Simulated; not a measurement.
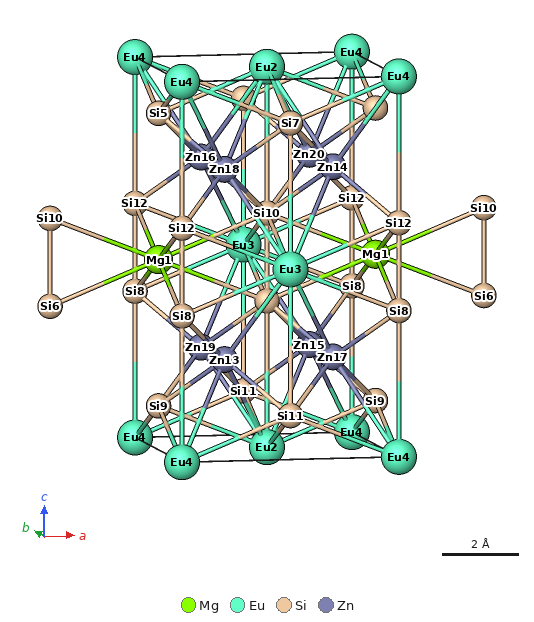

*The starting structure (ball-and-stick view of the cell of the calculation, seen slightly off an axis; bonded neighbours outside the cell are drawn too; atoms are numbered from 1 in the order of the input). An atom can appear more than once, as a periodic image.*

**Geometry relaxation of Eu₃MgZn₈Si₈ (charge −1) (part 1 of 2)**

Eu₃MgZn₈Si₈ (defect cell, 20 atoms in the cell, total charge −1), computed with DFT, PBEsol, plane waves, PAW, spin-polarised.

The structure derives from a Materials Project entry. Figures and captions count atoms from 1; the log counts them from 0 in places.

Input:
```yaml
crystal:
  lattice:
    - [4.1531680025, -4.1531680025, 0.0]
    - [-4.1531680025, -4.1531680025, 0.0]
    - [0.0, 0.0, -10.1345945621]
  atoms:
    - { symbol: Mg, position: [0.0, 0.5, 0.5] }
    - { symbol: Eu, position: [0.5, 0.5, 0.0], spin: 7.37 }
    - { symbol: Eu, position: [0.5, 1.0, 0.5], spin: 7.37 }
    - { symbol: Eu, position: [0.0, 1.0, 0.0], spin: 7.37 }
    - { symbol: Si, position: [0.0, 0.5, 0.8845495037] }
    - { symbol: Si, position: [0.5, 0.5, 0.3845495037] }
    - { symbol: Si, position: [0.5, 1.0, 0.8845495037] }
    - { symbol: Si, position: [0.0, 1.0, 0.3845495037] }
    - { symbol: Si, position: [0.0, 0.5, 0.1154504963] }
    - { symbol: Si, position: [0.5, 0.5, 0.6154504963] }
    - { symbol: Si, position: [0.5, 1.0, 0.1154504963] }
    - { symbol: Si, position: [0.0, 1.0, 0.6154504963] }
    - { symbol: Zn, position: [0.25, 0.25, 0.25] }
    - { symbol: Zn, position: [0.75, 0.25, 0.75] }
    - { symbol: Zn, position: [0.75, 0.75, 0.25] }
    - { symbol: Zn, position: [0.25, 0.75, 0.75] }
    - { symbol: Zn, position: [0.75, 0.25, 0.25] }
    - { symbol: Zn, position: [0.25, 0.25, 0.75] }
    - { symbol: Zn, position: [0.25, 0.75, 0.25] }
    - { symbol: Zn, position: [0.75, 0.75, 0.75] }
basis:
  ecutwfc: 420
  xc_grid: 2
kpoints:
  mp_grid: { grid: [4, 4, 2], shift: [0.5, 0.5, 0.5] }
hamiltonian:
  xc: pbesol
scf:
  occupations: { method: gaussian, width: 0.05 }
  lower_state_search: "off"
output:
  forces: true
  eigenvalues: true
magnetization:
  spin_polarized: true
relax:
  adjacent_minimum: "off"
  f_tol: 0.03
  max_steps: 40
total_charge: -1
```

Hardware: 8 threads of Intel Xeon @ 2.50GHz (Skylake/Cascade Lake), 32 GiB of memory available, shared host.

Run as:
```bash
dft run input.yaml --threads 8 --pin off --max-ram 14336MiB --backend cpu --events-out ev --progress --plain --runs-dir out
```

What the program printed:
```
Engine: dft, x86_64-unknown-linux-gnu
Pseudopotentials: kind: paw
Pseudopotential: Mg, paw, valence charge 10, recommended cutoff 420 eV (normal), Mg.paw
Pseudopotential: Eu, paw, valence charge 17, recommended cutoff 420 eV (normal), Eu.paw
Pseudopotential: Si, paw, valence charge 4, recommended cutoff 420 eV (normal), Si.paw
Pseudopotential: Zn, paw, valence charge 12, recommended cutoff 420 eV (normal), Zn.paw
Functional definition: PBEsol
  exchange = pbesol_x
  correlation = pbesol_c
Crystal: 20 atoms, lattice volume = 349.619 Å³
Basis set: ecut = 420 eV, 6797 PW (Γ), exchange–correlation on 80×80×144 points (8 copies of the dense FFT grid, shifted against one another)
Bands: 128, of which v1, the nominal top of the filled ones, is band 95 counted from 1 (94 counted from 0)
Symmetry: 16 space group operations
Space group: P4/mmm (ITA 123), of the structure as read, at distance tolerance 7.0e-5 Å
Magnetic group: BNS 123.339 (UNI 999), of the structure as read, at distance tolerance 7.0e-5 Å
k-points: 3 of 32
Non-local potential: Mg, projectors of the file, l = 0: 3, l = 1: 2, l = 2: 1
Non-local potential: Eu, projectors of the file, l = 0: 3, l = 1: 2, l = 2: 2, l = 3: 3
Non-local potential: Si, projectors of the file, l = 0: 2, l = 1: 2, l = 2: 2
Non-local potential: Zn, projectors of the file, l = 0: 2, l = 1: 2, l = 2: 3, l = 3: 1
PAW form: soft (Blöchl's): semilocal exchange-correlation on the pseudo side does not see the compensation charge
PAW frozen core: Mg, regenerated for the run's functional, and the local potential with it (the file was generated under x = pbe(κ = 0.804, μ = 0.2195149727645171), c = pbe(β = 0.06672455060314922))
PAW frozen core: Eu, regenerated for the run's functional, and the local potential with it (the file was generated under x = pbe(κ = 0.804, μ = 0.2195149727645171), c = pbe(β = 0.06672455060314922))
PAW frozen core: Si, regenerated for the run's functional, and the local potential with it (the file was generated under x = pbe(κ = 0.804, μ = 0.2195149727645171), c = pbe(β = 0.06672455060314922))
PAW frozen core: Zn, regenerated for the run's functional, and the local potential with it (the file was generated under x = pbe(κ = 0.804, μ = 0.2195149727645171), c = pbe(β = 0.06672455060314922))
PAW one-centre angular grid: Mg, 110 points (default); XC on 64 Gauss nodes
PAW one-centre angular grid: Eu, 590 points (default); XC on 64 Gauss nodes
PAW one-centre angular grid: Si, 110 points (default); XC on 64 Gauss nodes
PAW one-centre angular grid: Zn, 590 points (default); XC on 64 Gauss nodes
Initial density: superposition of atomic densities (chi_scale 0.1, normalization cell, long waves kept (reshape's long-wave potential 0.19 eV rms))
Starting moments: Σ|m| = 22.11 μB on 3 of 20 sites
Initial wavefunctions: pseudopotential atomic-orbital guess
Functional: x = pbesol(κ = 0.804, μ = 0.12345679012345678), c = pbesol(β = 0.046)
SCF iter   1: F=—  HF=-59122.386049 eV  |F-HF|=—  |Δ(HF+E_count)|=         —  Δρ=1.77e-1 (↑1.77e-1 ↓1.47e-1)  dr2=4.83e1  dr2_m=7.51e1  M=22.054 μB ∫|m|=22.812 μB  β_m=1.00  ethr=3.10e-3  ⟨swp⟩=7.8  Hψ=3442  notcnv=0  defer=1
preconditioner: auto → Resta (q_TF=auto, 2.465 Å⁻¹)  ε∞=11.2  [insulator: Δε(μ)=0.053 eV  Ē_g=8.250 eV  σ=0.050 eV  W_gap=0.54  n_scr=82 (ndim 8)  ℏωp=26.3 eV  f_vac=0.000  D(μ)=11.26/eV (n_scr^D=82)  ε∞_Penn≈11.2]
spin=Collinear: Resta preconditioning applied to the charge; magnetization (m = ρ↑ − ρ↓) channel mixes plain (no charge-response kernel on spin).
SCF iter   2: F=—  HF=-59101.376619 eV  |F-HF|=—  |Δ(HF+E_count)|=    2.10e1  Δρ=1.95e-2 (↑1.48e-2 ↓1.95e-2)  dr2=6.54e0  dr2_m=1.28e-1  M=21.170 μB ∫|m|=21.573 μB  β_m=0.30  ethr=3.10e-3  ⟨swp⟩=3.8  Hψ=1893  notcnv=0  defer=100
preconditioner: auto → Kerker (q_TF=auto, 2.465 Å⁻¹)  [metal: Δε(μ)=0.001 eV  Ē_g=9.464 eV  σ=0.050 eV  W_gap=0.02  n_scr=82 (ndim 8)  ℏωp=26.3 eV  f_vac=0.000  D(μ)=15.76/eV (n_scr^D=140)]
spin=Collinear: Kerker preconditioning applied to the charge; magnetization (m = ρ↑ − ρ↓) channel mixes plain (no charge-response kernel on spin).
SCF iter   3: F=—  HF=-59107.540075 eV  |F-HF|=—  |Δ(HF+E_count)|=    6.16e0  Δρ=2.86e-2 (↑2.86e-2 ↓1.27e-2)  dr2=5.16e0  dr2_m=8.44e-1  M=21.518 μB ∫|m|=21.980 μB  β_m=1.00  ethr=3.10e-3  ⟨swp⟩=3.0  Hψ=1343  notcnv=0  defer=92
SCF iter   4: F=—  HF=-59112.772487 eV  |F-HF|=—  |Δ(HF+E_count)|=    5.23e0  Δρ=7.00e-3 (↑7.00e-3 ↓6.63e-3)  dr2=1.05e0  dr2_m=2.15e-2  M=21.086 μB ∫|m|=21.478 μB  β_m=0.30  ethr=2.71e-3  ⟨swp⟩=3.3  Hψ=1709  notcnv=0  defer=103
SCF iter   5: F=—  HF=-59115.937269 eV  |F-HF|=—  |Δ(HF+E_count)|=    3.16e0  Δρ=1.32e-2 (↑1.32e-2 ↓4.60e-3)  dr2=6.75e-1  dr2_m=1.68e-1  M=20.633 μB ∫|m|=21.199 μB  β_m=0.30  ethr=5.50e-4  ⟨swp⟩=4.8  Hψ=1715  notcnv=0  defer=105
SCF iter   6: F=—  HF=-59117.690450 eV  |F-HF|=—  |Δ(HF+E_count)|=    1.75e0  Δρ=8.80e-3 (↑8.80e-3 ↓3.83e-3)  dr2=3.76e-1  dr2_m=4.21e-2  M=21.067 μB ∫|m|=21.559 μB  β_m=1.00  ethr=3.55e-4  ⟨swp⟩=4.7  Hψ=1250  notcnv=0  defer=101
SCF iter   7: F=—  HF=-59118.621079 eV  |F-HF|=—  |Δ(HF+E_count)|=   9.31e-1  Δρ=9.53e-3 (↑9.53e-3 ↓2.37e-3)  dr2=4.10e-1  dr2_m=5.38e-2  M=21.081 μB ∫|m|=21.557 μB  β_m=1.00  ethr=1.98e-4  ⟨swp⟩=3.8  Hψ=1551  notcnv=0  defer=96
SCF iter   8: F=—  HF=-59118.930089 eV  |F-HF|=—  |Δ(HF+E_count)|=   3.09e-1  Δρ=1.93e-3 (↑1.93e-3 ↓1.24e-3)  dr2=2.84e-2  dr2_m=2.59e-3  M=20.945 μB ∫|m|=21.434 μB  β_m=1.00  ethr=1.98e-4  ⟨swp⟩=4.3  Hψ=1378  notcnv=0  defer=100
SCF iter   9: F=—  HF=-59119.070284 eV  |F-HF|=—  |Δ(HF+E_count)|=   1.40e-1  Δρ=5.88e-4 (↑5.88e-4 ↓5.65e-4)  dr2=2.17e-3  dr2_m=6.26e-4  M=20.912 μB ∫|m|=21.413 μB  β_m=0.30  ethr=1.50e-5  ⟨swp⟩=3.8  Hψ=1441  notcnv=0  defer=98
Mixer restart at iter 9: flushing history
spin-set hold released at iteration 9 (site moments contracting): the magnetisation degrees of freedom join the quasi-Newton model from the next iteration; the mixer history was flushed
SCF iter  10: F=—  HF=-59119.127841 eV  |F-HF|=—  |Δ(HF+E_count)|=   5.76e-2  Δρ=5.59e-4 (↑5.59e-4 ↓5.24e-4)  dr2=1.28e-3  dr2_m=6.50e-4  M=20.913 μB ∫|m|=21.415 μB  β_m=0.64  ethr=1.14e-6  ⟨swp⟩=2.0  Hψ=1420  notcnv=0  defer=98
SCF iter  11: F=—  HF=-59119.190044 eV  |F-HF|=—  |Δ(HF+E_count)|=   6.22e-2  Δρ=3.07e-3 (↑3.07e-3 ↓2.20e-4)  dr2=3.94e-2  dr2_m=7.70e-3  M=20.900 μB ∫|m|=21.408 μB  β_m=0.43  ethr=6.72e-7  ⟨swp⟩=5.7  Hψ=1937  notcnv=0  defer=98
SCF iter  12: F=—  HF=-59119.186856 eV  |F-HF|=—  |Δ(HF+E_count)|=   3.19e-3  Δρ=3.57e-4 (↑3.57e-4 ↓2.69e-4)  dr2=3.02e-4  dr2_m=2.29e-4  M=20.917 μB ∫|m|=21.421 μB  β_m=0.70  ethr=6.72e-7  ⟨swp⟩=4.0  Hψ=1484  notcnv=0  defer=99
SCF iter  13: F=—  HF=-59119.187030 eV  |F-HF|=—  |Δ(HF+E_count)|=   1.74e-4  Δρ=2.40e-4 (↑2.40e-4 ↓5.38e-5)  dr2=1.79e-4  dr2_m=5.84e-5  M=20.916 μB ∫|m|=21.422 μB  β_m=0.85  ethr=1.59e-7  ⟨swp⟩=2.0  Hψ=1234  notcnv=0  defer=99
SCF iter  14: F=—  HF=-59119.187362 eV  |F-HF|=—  |Δ(HF+E_count)|=   3.31e-4  Δρ=9.68e-4 (↑9.68e-4 ↓5.56e-5)  dr2=3.37e-3  dr2_m=7.39e-4  M=20.938 μB ∫|m|=21.443 μB  β_m=0.50  ethr=9.44e-8  ⟨swp⟩=3.3  Hψ=1352  notcnv=0  defer=99  recentre
SCF iter  15: F=—  HF=-59119.187007 eV  |F-HF|=—  |Δ(HF+E_count)|=   3.55e-4  Δρ=3.71e-5 (↑3.71e-5 ↓1.80e-5)  dr2=1.31e-5  dr2_m=1.05e-6  M=20.921 μB ∫|m|=21.427 μB  β_m=0.75  ethr=9.44e-8  ⟨swp⟩=2.5  Hψ=1348  notcnv=0  defer=99
SCF iter  16: F=-59119.187000 eV  HF=-59119.187008 eV  |F-HF|=7.81e-6  |Δ(HF+E_count)|=   8.68e-7  Δρ=2.72e-5 (↑2.72e-5 ↓2.01e-5)  dr2=5.57e-6  dr2_m=2.31e-7  M=20.921 μB ∫|m|=21.427 μB  ethr=6.90e-9  ⟨swp⟩=13.5  Hψ=4336  notcnv=0
SCF 1 converged in 16 iterations: F = -59119.187000 eV  dr2 = 5.57e-6
  greatest PAW one-centre occupation: 1.000 electrons in one spin orbital (limit 2), on the Mg atom at site 0 (counted from 0), in its partial waves of l = 0
relax step   1: F+E_penalty+E_count = -59119.18699971 eV  Δ(F+E_penalty+E_count) = +0.000e0 eV  max|allowed force component| = 1.568e-1 eV/Å  Δτ_max = 0.0000 Å  (16 SCF iters, dr2 threshold 2.25e-5 eV, accepted)
Initial density: handed on by an earlier stage of this run
Starting moments: Σ|m| = 22.11 μB on 3 of 20 sites; this step starts from the density that it was given
Initial wavefunctions: those handed on with the density
iter 1 solved again at ethr=4.45e-6 eV; its pass at ethr=3.10e-3 eV (dr2=8.46e-3 eV) is discarded
SCF iter   1: F=—  HF=-59119.210662 eV  |F-HF|=—  |Δ(HF+E_count)|=         —  Δρ=9.47e-4 (↑9.47e-4 ↓7.95e-4)  dr2=8.21e-3  dr2_m=2.57e-4  M=20.958 μB ∫|m|=21.427 μB  β_m=0.30  ethr=4.45e-6  ⟨swp⟩=2.0  Hψ=2128  notcnv=0  defer=106
preconditioner: auto → Kerker (q_TF=auto, 2.465 Å⁻¹)  [metal: Δε(μ)=0.052 eV  Ē_g=10.205 eV  σ=0.050 eV  W_gap=0.45  n_scr=82 (ndim 8)  ℏωp=26.3 eV  f_vac=0.000  D(μ)=10.84/eV (n_scr^D=66)]
spin=Collinear: Kerker preconditioning applied to the charge; magnetization (m = ρ↑ − ρ↓) channel mixes plain (no charge-response kernel on spin).
SCF iter   2: F=—  HF=-59119.209311 eV  |F-HF|=—  |Δ(HF+E_count)|=   1.35e-3  Δρ=7.01e-4 (↑7.01e-4 ↓5.64e-4)  dr2=4.30e-3  dr2_m=1.55e-4  M=20.948 μB ∫|m|=21.416 μB  β_m=0.36  ethr=4.32e-6  ⟨swp⟩=2.2  Hψ=741  notcnv=0  defer=106
SCF iter   3: F=—  HF=-59119.208585 eV  |F-HF|=—  |Δ(HF+E_count)|=   7.26e-4  Δρ=7.67e-4 (↑7.67e-4 ↓3.72e-4)  dr2=3.86e-3  dr2_m=3.70e-4  M=20.958 μB ∫|m|=21.424 μB  β_m=0.21  ethr=2.26e-6  ⟨swp⟩=2.3  Hψ=769  notcnv=0  defer=106
SCF iter   4: F=—  HF=-59119.207928 eV  |F-HF|=—  |Δ(HF+E_count)|=   6.57e-4  Δρ=1.88e-4 (↑1.88e-4 ↓1.61e-4)  dr2=4.97e-4  dr2_m=9.49e-6  M=20.954 μB ∫|m|=21.419 μB  β_m=0.28  ethr=2.03e-6  ⟨swp⟩=2.5  Hψ=872  notcnv=0  defer=106
SCF iter   5: F=—  HF=-59119.207772 eV  |F-HF|=—  |Δ(HF+E_count)|=   1.57e-4  Δρ=8.06e-5 (↑8.06e-5 ↓6.21e-5)  dr2=5.67e-5  dr2_m=2.41e-6  M=20.952 μB ∫|m|=21.415 μB  β_m=0.47  ethr=2.61e-7  ⟨swp⟩=2.2  Hψ=1152  notcnv=0  defer=106
SCF iter   6: F=—  HF=-59119.207791 eV  |F-HF|=—  |Δ(HF+E_count)|=   1.94e-5  Δρ=2.58e-5 (↑2.58e-5 ↓2.12e-5)  dr2=1.06e-5  dr2_m=1.54e-7  M=20.952 μB ∫|m|=21.415 μB  β_m=0.44  ethr=2.99e-8  ⟨swp⟩=2.8  Hψ=1146  notcnv=0  defer=106
SCF iter   7: F=-59119.207788 eV  HF=-59119.207789 eV  |F-HF|=6.72e-7  |Δ(HF+E_count)|=   1.90e-6  Δρ=8.58e-6 (↑8.58e-6 ↓8.58e-6)  dr2=1.47e-6  dr2_m=8.51e-9  M=20.952 μB ∫|m|=21.415 μB  ethr=8.09e-10  ⟨swp⟩=10.7  Hψ=3967  notcnv=0
SCF 2 converged in 7 iterations: F = -59119.207788 eV  dr2 = 1.47e-6
relax step   2: F+E_penalty+E_count = -59119.20778842 eV  Δ(F+E_penalty+E_count) = -2.079e-2 eV  max|allowed force component| = 9.119e-2 eV/Å  Δτ_max = 0.0188 Å  (7 SCF iters, dr2 threshold 1.54e-6 eV, accepted)
SCF iter   1: F=—  HF=-59119.216212 eV  |F-HF|=—  |Δ(HF+E_count)|=         —  Δρ=7.71e-4 (↑7.71e-4 ↓7.04e-4)  dr2=6.52e-3  dr2_m=1.10e-4  M=20.974 μB ∫|m|=21.416 μB  β_m=0.30  ethr=3.38e-5  ⟨swp⟩=3.2  Hψ=1665  notcnv=0  defer=109
preconditioner: auto → Kerker (q_TF=auto, 2.465 Å⁻¹)  [metal: Δε(μ)=0.031 eV  Ē_g=10.205 eV  σ=0.050 eV  W_gap=0.32  n_scr=82 (ndim 8)  ℏωp=26.3 eV  f_vac=0.000  D(μ)=10.01/eV (n_scr^D=66)]
spin=Collinear: Kerker preconditioning applied to the charge; magnetization (m = ρ↑ − ρ↓) channel mixes plain (no charge-response kernel on spin).
SCF iter   2: F=—  HF=-59119.215278 eV  |F-HF|=—  |Δ(HF+E_count)|=   9.34e-4  Δρ=6.02e-4 (↑6.02e-4 ↓4.95e-4)  dr2=3.09e-3  dr2_m=1.05e-4  M=20.968 μB ∫|m|=21.407 μB  β_m=0.40  ethr=3.43e-6  ⟨swp⟩=1.5  Hψ=896  notcnv=0  defer=109
SCF iter   3: F=—  HF=-59119.214714 eV  |F-HF|=—  |Δ(HF+E_count)|=   5.64e-4  Δρ=6.59e-4 (↑6.59e-4 ↓3.11e-4)  dr2=3.18e-3  dr2_m=2.74e-4  M=20.977 μB ∫|m|=21.416 μB  β_m=0.33  ethr=1.63e-6  ⟨swp⟩=2.2  Hψ=764  notcnv=0  defer=109
SCF iter   4: F=—  HF=-59119.214194 eV  |F-HF|=—  |Δ(HF+E_count)|=   5.20e-4  Δρ=1.52e-4 (↑1.52e-4 ↓6.32e-5)  dr2=1.96e-4  dr2_m=1.56e-5  M=20.973 μB ∫|m|=21.410 μB  β_m=0.39  ethr=1.63e-6  ⟨swp⟩=2.8  Hψ=1123  notcnv=0  defer=109
SCF iter   5: F=—  HF=-59119.214192 eV  |F-HF|=—  |Δ(HF+E_count)|=   1.69e-6  Δρ=9.79e-5 (↑9.79e-5 ↓4.81e-5)  dr2=8.50e-5  dr2_m=5.86e-6  M=20.971 μB ∫|m|=21.407 μB  β_m=0.44  ethr=1.03e-7  ⟨swp⟩=2.5  Hψ=1203  notcnv=0  defer=109
SCF iter   6: F=—  HF=-59119.214141 eV  |F-HF|=—  |Δ(HF+E_count)|=   5.10e-5  Δρ=6.68e-5 (↑6.68e-5 ↓1.94e-5)  dr2=1.82e-5  dr2_m=3.25e-6  M=20.970 μB ∫|m|=21.406 μB  β_m=0.70  ethr=4.47e-8  ⟨swp⟩=1.7  Hψ=860  notcnv=0  defer=109
SCF iter   7: F=—  HF=-59119.214139 eV  |F-HF|=—  |Δ(HF+E_count)|=   1.93e-6  Δρ=1.27e-5 (↑1.27e-5 ↓7.93e-6)  dr2=1.46e-6  dr2_m=7.51e-8  M=20.971 μB ∫|m|=21.406 μB  β_m=0.68  ethr=9.58e-9  ⟨swp⟩=2.2  Hψ=1062  notcnv=0  defer=109
SCF iter   8: F=—  HF=-59119.214139 eV  |F-HF|=—  |Δ(HF+E_count)|=   1.63e-7  Δρ=1.05e-5 (↑1.05e-5 ↓5.28e-6)  dr2=9.20e-7  dr2_m=6.92e-8  M=20.971 μB ∫|m|=21.406 μB  β_m=0.62  ethr=7.69e-10  ⟨swp⟩=2.0  Hψ=1004  notcnv=0  defer=109
SCF iter   9: F=—  HF=-59119.214139 eV  |F-HF|=—  |Δ(HF+E_count)|=   1.10e-7  Δρ=8.26e-6 (↑8.26e-6 ↓1.26e-6)  dr2=3.72e-7  dr2_m=5.03e-8  M=20.971 μB ∫|m|=21.406 μB  β_m=0.65  ethr=4.84e-10  ⟨swp⟩=2.0  Hψ=948  notcnv=0  defer=109
SCF iter  10: F=-59119.214139 eV  HF=-59119.214139 eV  |F-HF|=1.05e-8  |Δ(HF+E_count)|=   2.87e-8  Δρ=1.85e-6 (↑1.85e-6 ↓4.67e-7)  dr2=1.28e-8  dr2_m=2.82e-9  M=20.971 μB ∫|m|=21.406 μB  ethr=5.26e-11  ⟨swp⟩=10.2  Hψ=3542  notcnv=0
SCF 3 converged in 10 iterations: F = -59119.214139 eV  dr2 = 1.28e-8
relax step   3: F+E_penalty+E_count = -59119.21413909 eV  Δ(F+E_penalty+E_count) = -6.351e-3 eV  max|allowed force component| = 1.189e-2 eV/Å  Δτ_max = 0.0172 Å  (10 SCF iters, accepted)
```

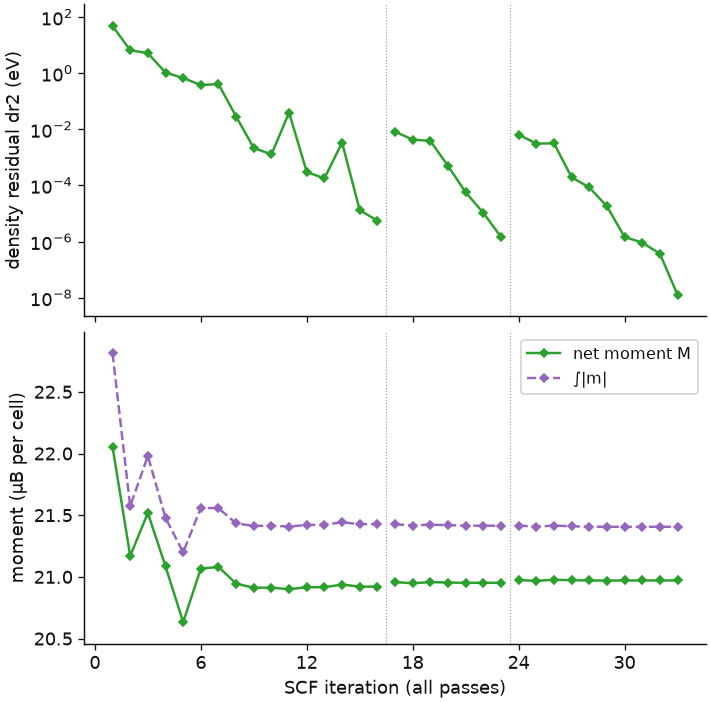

*Convergence of the self-consistent field: density residual dr2 and magnetic moment against the SCF iteration. The dotted lines part the SCF passes of the relaxation: geometry steps, rejected trials and re-solves on a re-selected basis.*

The passes take 16, 7 and 10 iterations. The net moment goes from 22.1 to 21.0 μB per cell.

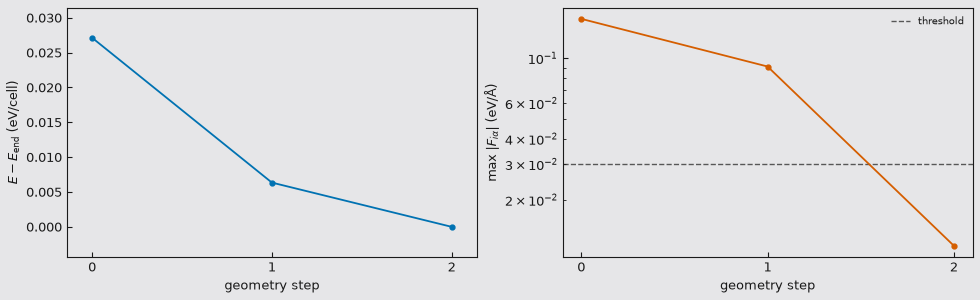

*Progress of the relaxation, step by step (the first geometry is step 0 here and step 1 in the log).*

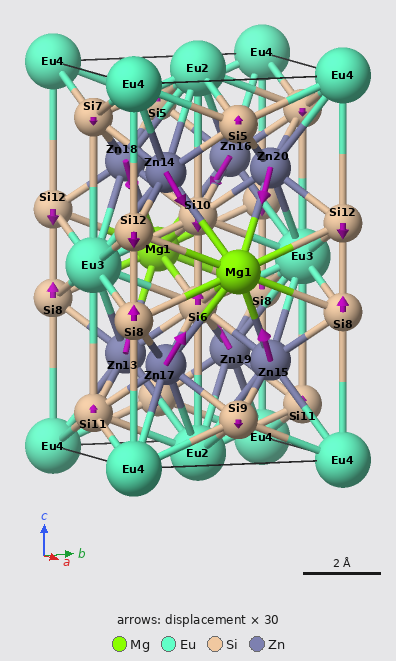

*The starting structure with the displacements as pink arrows, magnified 30 times (ball-and-stick view of the cell of the calculation, seen slightly off an axis).*

The largest moves, 0.036 Å, are those of 8 atoms (Zn13, Zn14, Zn15, Zn16 and others). Largest moves by element: Zn 0.036 Å, Si 0.014 Å. Mg and Eu stay in place. The cell doesn't change. Among the contacts that change: Mg1–Zn13 3.276 → 3.241 Å, Si6–Si10 2.340 → 2.311 Å, Si11–Zn13 2.484 → 2.513 Å, Eu2–Zn13 3.276 → 3.299 Å. The energy falls by 27.1 meV per cell of the calculation in 2 geometry steps. The largest force component goes from 0.16 to 0.012 eV/Å. (Atoms are counted from 1 in the order of the input.)

Cost: the run behind this (20 atoms in its input) needed 15 s on 8 threads of Intel Xeon Platinum 8259CL (Skylake/Cascade Lake). The machine was shared with other jobs. The program was a development build.
